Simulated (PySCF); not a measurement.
# UPBE/3-21G run of C2H6NSi (SMILES C/N=C\[SiH2])

Aim: the vertical ionisation energy of C2H6NSi at UPBE/3-21G, from 2 runs. 

The calculation is run with PySCF 2.14.0.

## (1) Starting point

C2H6NSi: 10 atoms, total charge 0, spin state doublet. As SMILES, `C/N=C\[SiH2]`. The shape is that of a GFN2-xTB optimisation.

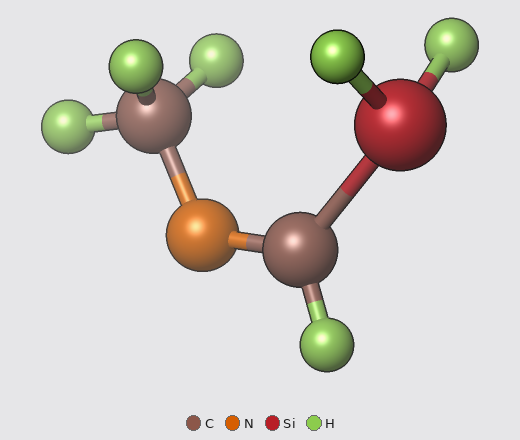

Viewed from a chosen angle; carbon brown, nitrogen orange, silicon red, hydrogen green.

## (2) A single-point energy at UPBE/3-21G

The input, input.xyz:

```xyz
10

C     -0.952850     0.728870    -0.676740
N     -1.073990    -0.630350    -0.239180
C     -0.139120    -1.207530     0.377320
Si     1.552800    -0.463030     0.840220
H     -0.757760     1.407510     0.158730
H     -1.891370     1.011790    -1.153050
H     -0.139780     0.845300    -1.398480
H     -0.362560    -2.236250     0.650530
H      1.428720     0.647960     1.777470
H      2.335910    -0.104290    -0.336820
```

The input, run.py:

```python
from pyscf import gto, dft

mol = gto.Mole()
mol.atom = 'input.xyz'
mol.spin = 1
mol.charge = 0
mol.max_memory = 1860
mol.verbose = 4
mol.basis = '3-21g'
mol.build()

ks = dft.UKS(mol, xc='pbe')
ks.grids.level = 4
ks.conv_tol = 1e-10
ks.kernel()
if not ks.converged:
    ks = ks.newton().run(ks.mo_coeff, ks.mo_occ)

e_tot = ks.e_tot
print('E = %.10f Eh' % e_tot)
```

Run with:

```bash
$ OMP_NUM_THREADS=1 python run.py
```

Log:

```text
PySCF version 2.14.0

[INPUT] num. atoms = 10
[INPUT] num. electrons = 39
[INPUT] charge = 0
[INPUT] spin (= nelec alpha-beta = 2S) = 1
[INPUT] symmetry False subgroup None
[INPUT] Mole.unit = angstrom
[INPUT] Symbol           X                Y                Z      unit          X                Y                Z       unit  Magmom
[INPUT]  1 C     -0.952850000000   0.728870000000  -0.676740000000 AA   -1.800625537792   1.377364680412  -1.278853257538 Bohr   0.0
[INPUT]  2 N     -1.073990000000  -0.630350000000  -0.239180000000 AA   -2.029546960522  -1.191188862620  -0.451984694473 Bohr   0.0
[INPUT]  3 C     -0.139120000000  -1.207530000000   0.377320000000 AA   -0.262898698449  -2.281900987196   0.713031461321 Bohr   0.0
[INPUT]  4 Si     1.552800000000  -0.463030000000   0.840220000000 AA    2.934366726225  -0.874999887457   1.587785684382 Bohr   0.0
[INPUT]  5 H     -0.757760000000   1.407510000000   0.158730000000 AA   -1.431958868150   2.659808417587   0.299956227752 Bohr   0.0
[INPUT]  6 H     -1.891370000000   1.011790000000  -1.153050000000 AA   -3.574171300219   1.912005995574  -2.178948707930 Bohr   0.0
[INPUT]  7 H     -0.139780000000   0.845300000000  -1.398480000000 AA   -0.264145917692   1.597385493095  -2.642744190682 Bohr   0.0
[INPUT]  8 H     -0.362560000000  -2.236250000000   0.650530000000 AA   -0.685139103722  -4.225900046059   1.229323535813 Bohr   0.0
[INPUT]  9 H      1.428720000000   0.647960000000   1.777470000000 AA    2.699889508689   1.224466939673   3.358931494631 Bohr   0.0
[INPUT] 10 H      2.335910000000  -0.104290000000  -0.336820000000 AA    4.414230151633  -0.197079537531  -0.636497553276 Bohr   0.0

nuclear repulsion = 148.588728824135
number of shells = 34
number of NR pGTOs = 90
number of NR cGTOs = 52
basis = 3-21g
ecp = {}

******** <class 'pyscf.dft.uks.UKS'> ********
method = UKS
initial guess = minao
damping factor = 0
level_shift factor = 0
DIIS = <class 'pyscf.scf.diis.CDIIS'>
diis_start_cycle = 1
diis_space = 8
diis_damp = 0
SCF conv_tol = 1e-10
SCF conv_tol_grad = None
SCF max_cycles = 50
direct_scf = True
direct_scf_tol = 1e-13
number electrons alpha = 20  beta = 19
XC library pyscf.dft.libxc version 7.0.0
    S. Lehtola, C. Steigemann, M. J.T. Oliveira, and M. A.L. Marques.,  SoftwareX 7, 1–5 (2018)
XC functionals = pbe
    J. P. Perdew, K. Burke, and M. Ernzerhof.,  Phys. Rev. Lett. 77, 3865 (1996)
    J. P. Perdew, K. Burke, and M. Ernzerhof.,  Phys. Rev. Lett. 78, 1396 (1997)
    J. P. Perdew, K. Burke, and M. Ernzerhof.,  Phys. Rev. Lett. 77, 3865 (1996)
    J. P. Perdew, K. Burke, and M. Ernzerhof.,  Phys. Rev. Lett. 78, 1396 (1997)
radial grids:
    Treutler-Ahlrichs [JCP 102, 346 (1995); DOI:10.1063/1.469408] (M4) radial grids

becke partition: Becke, JCP 88, 2547 (1988); DOI:10.1063/1.454033
pruning grids: <function nwchem_prune>
grids dens level: 4
symmetrized grids: False
atomic radii adjust function: <function treutler_atomic_radii_adjust>
small_rho_cutoff = 0
Set gradient conv threshold to 1e-05
tot grids = 208264
init E= -421.333909767488
[... the frontier-level lines of each cycle are left out ...]


cycle= 1 E= -421.335108739456  delta_E= -0.0012  |g|= 0.204  |ddm|= 2.12
cycle= 2 E= -420.98034354037  delta_E= 0.355  |g|= 0.726  |ddm|= 1.26
cycle= 3 E= -421.344110522678  delta_E= -0.364  |g|= 0.185  |ddm|= 1.15
cycle= 4 E= -421.360203323695  delta_E= -0.0161  |g|= 0.038  |ddm|= 0.156
cycle= 5 E= -421.361144895864  delta_E= -0.000942  |g|= 0.0255  |ddm|= 0.126
cycle= 6 E= -421.361502421575  delta_E= -0.000358  |g|= 0.00687  |ddm|= 0.0355
cycle= 7 E= -421.361529392563  delta_E= -2.7e-05  |g|= 0.00131  |ddm|= 0.0116
cycle= 8 E= -421.361530611793  delta_E= -1.22e-06  |g|= 0.000366  |ddm|= 0.00226
cycle= 9 E= -421.361530721565  delta_E= -1.1e-07  |g|= 0.000115  |ddm|= 0.000783
cycle= 10 E= -421.361530737292  delta_E= -1.57e-08  |g|= 2.57e-05  |ddm|= 0.000279
cycle= 11 E= -421.361530738609  delta_E= -1.32e-09  |g|= 8.64e-06  |ddm|= 8.05e-05
cycle= 12 E= -421.361530738758  delta_E= -1.49e-10  |g|= 7.56e-06  |ddm|= 3.73e-05
cycle= 13 E= -421.361530738804  delta_E= -4.67e-11  |g|= 2.29e-06  |ddm|= 1.62e-05
Extra cycle  E= -421.361530738788  delta_E= 1.66e-11  |g|= 6.35e-06  |ddm|= 7.74e-06
converged SCF energy = -421.361530738788  <S^2> = 0.75187272  2S+1 = 2.0018718
E = -421.3615307388 Eh
```

It took 17 s on 1 thread of Arm Neoverse V1, shared host; peak memory 0.32 GiB.

## (3) The singlet cation at the same level

The input, calc.py:

```python
from pyscf import gto, dft

mol = gto.M(
    atom='''
C     -1.800626     1.377365    -1.278853
N     -2.029547    -1.191189    -0.451985
C     -0.262899    -2.281901     0.713031
Si     2.934367    -0.875000     1.587786
H     -1.431959     2.659808     0.299956
H     -3.574171     1.912006    -2.178949
H     -0.264146     1.597385    -2.642744
H     -0.685139    -4.225900     1.229324
H      2.699890     1.224467     3.358931
H      4.414230    -0.197080    -0.636498
''',
    basis='3-21g',
    verbose=3,
    max_memory=1860,
    charge=1,
    unit='bohr',
)

myscf = dft.RKS(mol)
myscf.xc = 'pbe'
myscf.conv_tol = 1e-10
myscf.grids.level = 4
myscf.kernel()
if not myscf.converged:
    myscf = myscf.newton().run(myscf.mo_coeff, myscf.mo_occ)

e_final = myscf.e_tot
print('E = %.10f Eh' % e_final)
```

Run with:

```bash
$ OMP_NUM_THREADS=1 python calc.py
```

Log:

```text
converged SCF energy = -421.071377777177
E = -421.0713777772 Eh
```

Run time: 11 s. Hardware: 1 thread of Arm Neoverse V1, shared host; peak memory 0.3 GiB.

## (4) Outcome

At UPBE/3-21G:

```
                                           quantity          value
                      doublet C2H6NSi: total energy  -421.36153 Eh
                     doublet C2H6NSi: dipole moment         1.10 D
doublet C2H6NSi: HOMO energy (highest over α and β)       -4.72 eV
 doublet C2H6NSi: LUMO energy (lowest over α and β)       -3.27 eV
                              doublet C2H6NSi: ⟨S²⟩          0.752
                       singlet cation: total energy  -421.07138 Eh
                        singlet cation: HOMO energy      -11.54 eV
                        singlet cation: LUMO energy      -10.88 eV
                      singlet cation: HOMO–LUMO gap        0.67 eV
 vertical ionisation energy (to the singlet cation)       7.895 eV
```

**Reading.** The vertical ionisation energy comes to 7.90 eV (762 kJ/mol). Only the singlet of the ionised species was computed; a triplet could lie lower. Mulliken charges (singlet cation) run from -0.55 on C1 to +0.88 on Si4; they depend strongly on the basis.
